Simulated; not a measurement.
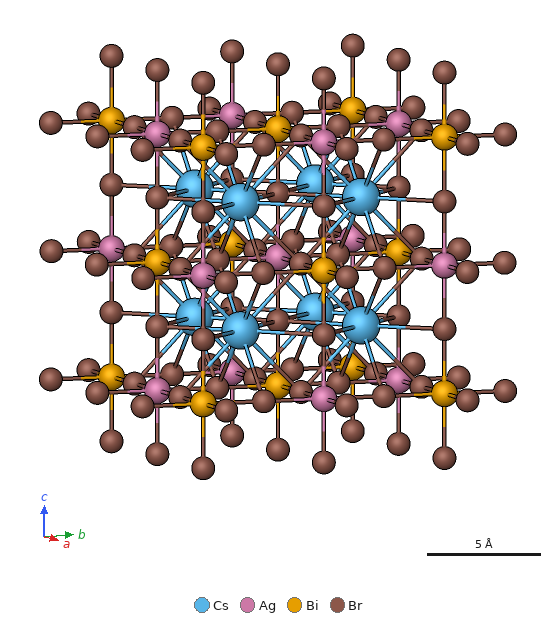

Fig. 1: The starting structure (ball-and-stick view of the cell 4 times as large as that of the calculation, set on its symmetry axes, seen slightly off an axis; bonded neighbours outside the cell are drawn too).

Geometry relaxation, with input and output: Cs2AgBiBr6 (part 1 of 2)

Cs2AgBiBr6 (Fm-3m, 10 atoms in the cell), computed with DFT PBE, scalar-relativistic, plane waves, PAW, no spin polarisation.

The structure derives from an entry of the Crystallography Open Database. It belongs to a series of runs on one base structure; here: cell and atoms relaxed tightly for response.

The program's output
```
Engine: dft, x86_64-unknown-linux-gnu
Pseudopotentials: kind: paw
Pseudopotential: Cs, paw, valence charge 9, recommended cutoff 420 eV (normal), Cs.paw
Pseudopotential: Ag, paw, valence charge 19, recommended cutoff 420 eV (normal), Ag.paw
Pseudopotential: Bi, paw, valence charge 15, recommended cutoff 420 eV (normal), Bi.paw
Pseudopotential: Br, paw, valence charge 7, recommended cutoff 420 eV (normal), Br.paw
Functional definition: PBE
  parameter kappa = 0.804
  parameter beta = 0.06672455060314922
  exchange = pbe_x(kappa = kappa, mu = beta*pi^2/3)
  correlation = pbe_c(beta = beta)
Crystal: 10 atoms, lattice volume = 378.636 Å³
Basis set: ecut = 420 eV, 7391 PW (Γ), exchange–correlation on 120×120×120 points (8 copies of the dense FFT grid, shifted against one another)
Bands: 57, of which v1, the nominal top of the filled ones, is band 47 counted from 1 (46 counted from 0)
Symmetry: 48 space group operations
Space group: Fm-3m (ITA 225), of the structure as read, at distance tolerance 7.2e-5 Å
k-points: 8 of 64
Non-local potential: Cs, projectors of the file, l = 0: 3, l = 1: 2, l = 2: 2, l = 3: 2
Non-local potential: Ag, projectors of the file, l = 0: 3, l = 1: 2, l = 2: 2, l = 3: 1
Non-local potential: Bi, projectors of the file, l = 0: 2, l = 1: 2, l = 2: 2, l = 3: 2
Non-local potential: Br, projectors of the file, l = 0: 2, l = 1: 2, l = 2: 2
PAW form: soft (Blöchl's): semilocal exchange-correlation on the pseudo side does not see the compensation charge
PAW one-centre angular grid: Cs, 194 points (default); XC on 64 Gauss nodes
PAW one-centre angular grid: Ag, 590 points (default); XC on 64 Gauss nodes
PAW one-centre angular grid: Bi, 590 points (default); XC on 64 Gauss nodes
PAW one-centre angular grid: Br, 110 points (default); XC on 64 Gauss nodes
Initial density: superposition of atomic densities (neutral atoms: chi_scale 0, normalization atom), corrected by the library's trained network
Initial wavefunctions: pseudopotential atomic-orbital guess
Functional: x = pbe(κ = 0.804, μ = 0.2195149727645171), c = pbe(β = 0.06672455060314922)
SCF iter   1: F=—  HF=-48039.166484 eV  |F-HF|=—  |Δ(HF+E_count)|=         —  Δρ=6.61e-4  dr2=1.26e-3  ethr=1.77e-3  ⟨swp⟩=5.4  Hψ=1555  notcnv=0  defer=58
preconditioner: auto → Resta (q_TF=auto, 2.163 Å⁻¹)  ε∞=3.6  [insulator: Δε(μ)=1.312 eV  Ē_g=10.053 eV  n_scr=58 (ndim 8)  ℏωp=16.2 eV  f_vac=0.050  ε∞_Penn≈3.6]
SCF iter   2: F=—  HF=-48039.172129 eV  |F-HF|=—  |Δ(HF+E_count)|=   5.64e-3  Δρ=3.19e-4  dr2=5.31e-4  ethr=1.34e-6  ⟨swp⟩=3.0  Hψ=1222  notcnv=0  defer=63
SCF iter   3: F=—  HF=-48039.172277 eV  |F-HF|=—  |Δ(HF+E_count)|=   1.48e-4  Δρ=1.13e-4  dr2=4.90e-5  ethr=5.65e-7  ⟨swp⟩=2.0  Hψ=630  notcnv=0  defer=60
SCF iter   4: F=—  HF=-48039.172275 eV  |F-HF|=—  |Δ(HF+E_count)|=   2.62e-6  Δρ=4.95e-5  dr2=1.01e-5  ethr=5.21e-8  ⟨swp⟩=2.1  Hψ=663  notcnv=0  defer=57
SCF iter   5: F=—  HF=-48039.172289 eV  |F-HF|=—  |Δ(HF+E_count)|=   1.46e-5  Δρ=2.13e-5  dr2=2.06e-6  ethr=1.08e-8  ⟨swp⟩=2.0  Hψ=778  notcnv=0  defer=57
SCF iter   6: F=—  HF=-48039.172290 eV  |F-HF|=—  |Δ(HF+E_count)|=   8.20e-7  Δρ=4.95e-6  dr2=1.24e-7  ethr=2.19e-9  ⟨swp⟩=2.0  Hψ=778  notcnv=0  defer=57
SCF iter   7: F=-48039.172290 eV  HF=-48039.172290 eV  |F-HF|=2.53e-8  |Δ(HF+E_count)|=   2.28e-7  Δρ=1.58e-6  dr2=1.27e-8  ethr=1.06e-10  ⟨swp⟩=20.8  Hψ=3120  notcnv=0
SCF 1 converged in 7 iterations: F = -48039.172290 eV  dr2 = 1.27e-8
  greatest PAW one-centre occupation: 1.000 electrons in one spin orbital (limit 2), on the Ag atom at site 2 (counted from 0), in its partial waves of l = 0
relax step   1: F+E_penalty+E_count = -48039.17229034 eV  Δ(F+E_penalty+E_count) = +0.000e0 eV  max|allowed force component| = 8.060e-4 eV/Å  Δτ_max = 0.0000 Å  P = -0.033 GPa  Ω = 378.636 Å³  (7 SCF iters, dr2 threshold 1.00e-7 eV, accepted)
Crystal: 10 atoms, lattice volume = 378.290 Å³
Initial density: handed on by an earlier stage of this run
Initial wavefunctions: those handed on with the density
iter 1 solved again at ethr=6.65e-9 eV; its pass at ethr=3.10e-3 eV (dr2=6.25e-6 eV) is discarded
SCF iter   1: F=—  HF=-48039.172368 eV  |F-HF|=—  |Δ(HF+E_count)|=         —  Δρ=1.73e-5  dr2=3.05e-6  ethr=6.65e-9  ⟨swp⟩=3.0  Hψ=1879  notcnv=0  defer=23
preconditioner: auto → Resta (q_TF=auto, 2.163 Å⁻¹)  ε∞=3.6  [insulator: Δε(μ)=1.326 eV  Ē_g=9.983 eV  n_scr=58 (ndim 8)  ℏωp=16.2 eV  f_vac=0.050  ε∞_Penn≈3.6]
SCF iter   2: F=—  HF=-48039.172364 eV  |F-HF|=—  |Δ(HF+E_count)|=   3.41e-6  Δρ=1.02e-5  dr2=1.02e-6  ethr=3.24e-9  ⟨swp⟩=2.5  Hψ=752  notcnv=0  defer=23
SCF iter   3: F=—  HF=-48039.172364 eV  |F-HF|=—  |Δ(HF+E_count)|=   3.28e-7  Δρ=4.24e-6  dr2=1.35e-7  ethr=1.08e-9  ⟨swp⟩=2.0  Hψ=584  notcnv=0  defer=23
SCF iter   4: F=—  HF=-48039.172364 eV  |F-HF|=—  |Δ(HF+E_count)|=   1.90e-8  Δρ=2.48e-6  dr2=2.61e-8  ethr=1.44e-10  ⟨swp⟩=2.0  Hψ=778  notcnv=0  defer=23
SCF iter   5: F=—  HF=-48039.172364 eV  |F-HF|=—  |Δ(HF+E_count)|=  5.09e-10  Δρ=8.56e-7  dr2=2.87e-9  ethr=2.78e-11  ⟨swp⟩=2.0  Hψ=786  notcnv=0  defer=23
SCF iter   6: F=-48039.172364 eV  HF=-48039.172364 eV  |F-HF|=1.31e-10  |Δ(HF+E_count)|=  6.62e-10  Δρ=1.88e-7  dr2=1.20e-10  ethr=2.93e-12  ⟨swp⟩=10.6  Hψ=2309  notcnv=0
SCF 2 converged in 6 iterations: F = -48039.172364 eV  dr2 = 1.20e-10
relax step   2: F+E_penalty+E_count = -48039.17236414 eV  Δ(F+E_penalty+E_count) = -7.380e-5 eV  max|allowed force component| = 2.826e-3 eV/Å  Δτ_max = 0.0001 Å  P = -0.011 GPa  Ω = 378.290 Å³  energy of the carried Pulay correction = +2.688e-5 eV  (6 SCF iters, dr2 threshold 2.75e-9 eV, accepted)
Crystal: 10 atoms, lattice volume = 377.974 Å³
iter 1 solved again at ethr=5.98e-9 eV; its pass at ethr=3.10e-3 eV (dr2=5.62e-6 eV) is discarded
SCF iter   1: F=—  HF=-48039.172404 eV  |F-HF|=—  |Δ(HF+E_count)|=         —  Δρ=3.57e-5  dr2=6.63e-6  ethr=5.98e-9  ⟨swp⟩=3.0  Hψ=1881  notcnv=0  defer=43
preconditioner: auto → Resta (q_TF=auto, 2.164 Å⁻¹)  ε∞=3.6  [insulator: Δε(μ)=1.323 eV  Ē_g=9.985 eV  n_scr=58 (ndim 8)  ℏωp=16.2 eV  f_vac=0.050  ε∞_Penn≈3.6]
SCF iter   2: F=—  HF=-48039.172400 eV  |F-HF|=—  |Δ(HF+E_count)|=   3.96e-6  Δρ=1.63e-5  dr2=1.24e-6  ethr=5.98e-9  ⟨swp⟩=2.0  Hψ=568  notcnv=0  defer=43
SCF iter   3: F=—  HF=-48039.172400 eV  |F-HF|=—  |Δ(HF+E_count)|=   3.31e-7  Δρ=7.60e-6  dr2=4.17e-7  ethr=1.32e-9  ⟨swp⟩=2.9  Hψ=745  notcnv=0  defer=43
SCF iter   4: F=—  HF=-48039.172400 eV  |F-HF|=—  |Δ(HF+E_count)|=   1.43e-7  Δρ=2.56e-6  dr2=3.62e-8  ethr=4.44e-10  ⟨swp⟩=2.0  Hψ=638  notcnv=0  defer=43
SCF iter   5: F=—  HF=-48039.172400 eV  |F-HF|=—  |Δ(HF+E_count)|=   4.38e-9  Δρ=9.70e-7  dr2=3.06e-9  ethr=3.86e-11  ⟨swp⟩=2.0  Hψ=779  notcnv=0  defer=43
SCF iter   6: F=-48039.172400 eV  HF=-48039.172400 eV  |F-HF|=6.55e-11  |Δ(HF+E_count)|=   1.40e-9  Δρ=1.50e-7  dr2=1.09e-10  ethr=1.00e-12  ⟨swp⟩=11.5  Hψ=2685  notcnv=0
SCF 3 converged in 6 iterations: F = -48039.172400 eV  dr2 = 1.09e-10
relax step   3: F+E_penalty+E_count = -48039.17239982 eV  Δ(F+E_penalty+E_count) = -3.568e-5 eV  max|allowed force component| = 2.468e-3 eV/Å  Δτ_max = 0.0010 Å  P = +0.001 GPa  Ω = 377.974 Å³  energy of the carried Pulay correction = +5.150e-5 eV  (6 SCF iters, dr2 threshold 4.99e-10 eV, accepted)
Crystal: 10 atoms, lattice volume = 378.035 Å³
iter 1 solved again at ethr=5.51e-10 eV; its pass at ethr=3.10e-3 eV (dr2=5.18e-7 eV) is discarded
SCF iter   1: F=—  HF=-48039.172401 eV  |F-HF|=—  |Δ(HF+E_count)|=         —  Δρ=1.30e-5  dr2=7.25e-7  ethr=5.51e-10  ⟨swp⟩=3.0  Hψ=1866  notcnv=0
preconditioner: auto → Resta (q_TF=auto, 2.164 Å⁻¹)  ε∞=3.6  [insulator: Δε(μ)=1.324 eV  Ē_g=9.985 eV  n_scr=58 (ndim 8)  ℏωp=16.2 eV  f_vac=0.050  ε∞_Penn≈3.6]
SCF iter   2: F=—  HF=-48039.172398 eV  |F-HF|=—  |Δ(HF+E_count)|=   2.68e-6  Δρ=5.90e-6  dr2=9.10e-8  ethr=5.51e-10  ⟨swp⟩=2.0  Hψ=778  notcnv=0
SCF iter   3: F=—  HF=-48039.172398 eV  |F-HF|=—  |Δ(HF+E_count)|=   2.25e-8  Δρ=2.73e-6  dr2=3.15e-8  ethr=9.68e-11  ⟨swp⟩=2.6  Hψ=696  notcnv=0
SCF iter   4: F=—  HF=-48039.172398 eV  |F-HF|=—  |Δ(HF+E_count)|=   1.07e-8  Δρ=5.72e-7  dr2=2.39e-9  ethr=3.35e-11  ⟨swp⟩=2.1  Hψ=638  notcnv=0
SCF iter   5: F=-48039.172398 eV  HF=-48039.172398 eV  |F-HF|=7.28e-11  |Δ(HF+E_count)|=  6.62e-10  Δρ=2.40e-7  dr2=3.05e-10  ethr=1.00e-12  ⟨swp⟩=9.8  Hψ=2496  notcnv=0
SCF 4 converged in 5 iterations: F = -48039.172398 eV  dr2 = 3.05e-10
relax step   4: F+E_penalty+E_count = -48039.17239812 eV  Δ(F+E_penalty+E_count) = +1.699e-6 eV  max|allowed force component| = 2.687e-5 eV/Å  Δτ_max = 0.0004 Å  P = +0.000 GPa  Ω = 378.035 Å³  energy of the carried Pulay correction = +4.673e-5 eV  (5 SCF iters, dr2 threshold 3.81e-10 eV, accepted)
Initial wavefunctions: pseudopotential atomic-orbital guess (no wavefunctions were taken with the density)
iter 1 solved again at ethr=4.43e-7 eV; its pass at ethr=3.10e-3 eV (dr2=4.16e-4 eV) is discarded
SCF iter   1: F=—  HF=-48039.172395 eV  |F-HF|=—  |Δ(HF+E_count)|=         —  Δρ=1.85e-6  dr2=3.16e-9  ethr=4.43e-7  ⟨swp⟩=4.0  Hψ=2927  notcnv=0  defer=62
eigensolver tolerance schedule: the retry pair's looser diagonalisation over-reported the residual by 131492.08 of it (diagonalisation noise at an unbounded share of the residual, at the tolerance the schedule requests for it); recorded, not acted on — ethr = c·dr2/N_el stays at c = 1.0e-1
preconditioner: auto → Resta (q_TF=auto, 2.164 Å⁻¹)  ε∞=3.6  [insulator: Δε(μ)=1.324 eV  Ē_g=10.065 eV  n_scr=58 (ndim 8)  ℏωp=16.2 eV  f_vac=0.050  ε∞_Penn≈3.6]
SCF iter   2: F=—  HF=-48039.172337 eV  |F-HF|=—  |Δ(HF+E_count)|=   5.85e-5  Δρ=1.01e-6  dr2=1.13e-9  ethr=3.37e-12  ⟨swp⟩=4.8  Hψ=1587  notcnv=0  defer=60
SCF iter   3: F=—  HF=-48039.172337 eV  |F-HF|=—  |Δ(HF+E_count)|=  8.08e-10  Δρ=4.92e-7  dr2=2.26e-10  ethr=1.21e-12  ⟨swp⟩=2.1  Hψ=567  notcnv=0  defer=60
SCF iter   4: F=—  HF=-48039.172337 eV  |F-HF|=—  |Δ(HF+E_count)|=  2.91e-10  Δρ=5.25e-8  dr2=1.66e-11  ethr=1.00e-12  ⟨swp⟩=1.0  Hψ=410  notcnv=0  defer=60
SCF iter   5: F=—  HF=-48039.172337 eV  |F-HF|=—  |Δ(HF+E_count)|=  1.46e-11  Δρ=3.06e-8  dr2=5.99e-12  ethr=1.00e-12  ⟨swp⟩=22.2  Hψ=3844  notcnv=0
SCF iter   6: F=-48039.172337 eV  HF=-48039.172337 eV  |F-HF|=0.00e0  |Δ(HF+E_count)|=  7.28e-12  Δρ=8.97e-9  dr2=7.52e-13  ethr=1.00e-12  ⟨swp⟩=5.0  Hψ=1856  notcnv=0
SCF 5 converged in 6 iterations: F = -48039.172337 eV  dr2 = 7.52e-13
relax step   5: F+E_penalty+E_count = -48039.17233677 eV  Δ(F+E_penalty+E_count) = +6.135e-5 eV  max|allowed force component| = 3.278e-5 eV/Å  Δτ_max = 0.0000 Å  P = +0.000 GPa  Ω = 378.035 Å³  stress off target by 1.92e-4 GPa  SCF on the basis re-selected at this cell (its energy is not comparable with the rows above)  (6 SCF iters)
```

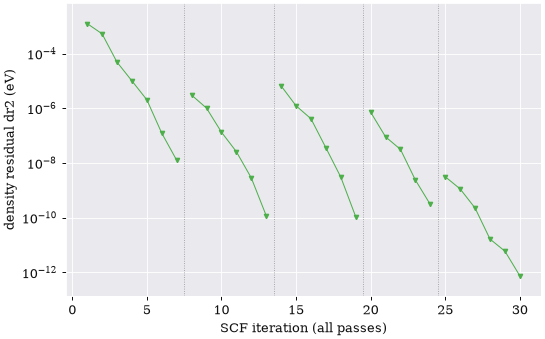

Fig. 2: Convergence of the self-consistent field: density residual dr2 against the SCF iteration. The dotted lines part the SCF passes of the relaxation: geometry steps, rejected trials and re-solves on a re-selected basis. The 5 passes take 5 to 7 iterations each, 30 in all.

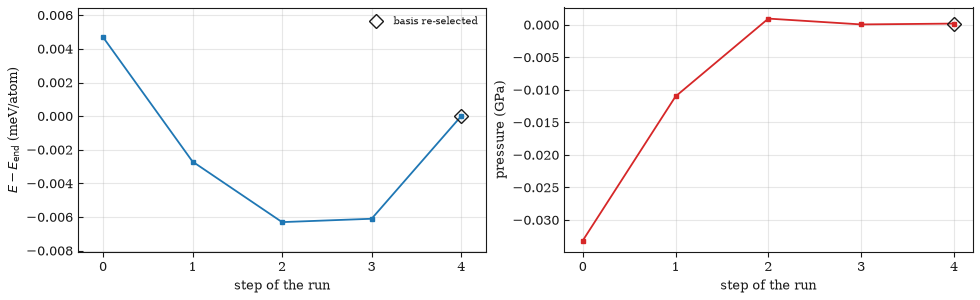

Fig. 3: Progress of the relaxation, step by step (the first geometry is step 0 here and step 1 in the log). Over 3 geometry steps the energy falls by next to nothing (0.0 meV per atom). The largest force component goes from 0.00081 to under 0.0001 eV/Å. The pressure goes from −0.03 to 0.00 GPa. No atom moves by more than 0.005 Å relative to the cell. A last SCF at the same geometry on a re-selected plane-wave basis shifts the energy by +0.0 meV per atom.

```
basis re-selected at this cell: Δ(F+E_penalty+E_count) = +6.135e-5 eV, ΔP = +0.000 GPa vs the last step (what re-selecting the basis moved, of the pressure what is left beyond the Pulay correction that the steps carried, after the strain that the cell walked since its last selection, with what the two solves' SCF thresholds leave and, on support functions, any second-order correction that the steps lacked; it is no measure of the basis error at this ecutwfc). This SCF's stress stands 1.92e-4 GPa from its target on what of the cell is left free (relax.cell.stress_tol is 1.00e-2 GPa) and its largest allowed force component is 3.28e-5 eV/Å (relax.f_tol is 1.00e-3 eV/Å): within both
SCF converged after 6 iterations
Free energy (F): -48039.172337 eV
Harris-Foulkes:  -48039.172337 eV  (|F-HF|=0.00e0)
Internal energy: -48039.172337 eV  (E = F + TS)
E sigma→0 (E₀):  -48039.172337 eV
Fermi energy:    3.596170 eV
--- Per-component energies (eV) ---
  E_band       = -852.577507
  E_kinetic    = 1910.459486
  E_local      = -8497.493278  (includes V_loc(G=0)·N_el)
  E_nonlocal   = 1127.711199
  E_hartree    = 3335.217326
  E_xc         = -2270.028843
  E_vxc        = -1250.624356  (∫ρ·V_xc dr)
  E_paw        = -38181.042307  (= ΣΔE_a)
  E_vpaw       = -813.065067  (= ΣTr[D̂ρ^β])
  E_aug_tail   = -0.000132  (compensation charges beyond the density's cutoff)
  E_ewald      = -5463.995788
  E_smearing   = -0.000000  (= −TS)
  E_closure    = 0.000000  (closes the sum)
  Σ components = -48039.172337   (vs F -48039.172337, Δ=0.00e0)
```

The PBE cell relaxation behind this (10 atoms in its input) took 32 s of wall time on 2 threads of virtual AMD Turin (Zen 5), with a peak memory of 0.85 GiB. Launch command: `dft run input.yaml --threads 2 --pin off --max-ram 6144MiB --backend cpu --events-out ev --progress --plain --runs-dir out`. The host was shared, so the time is rough. The program was a development build.
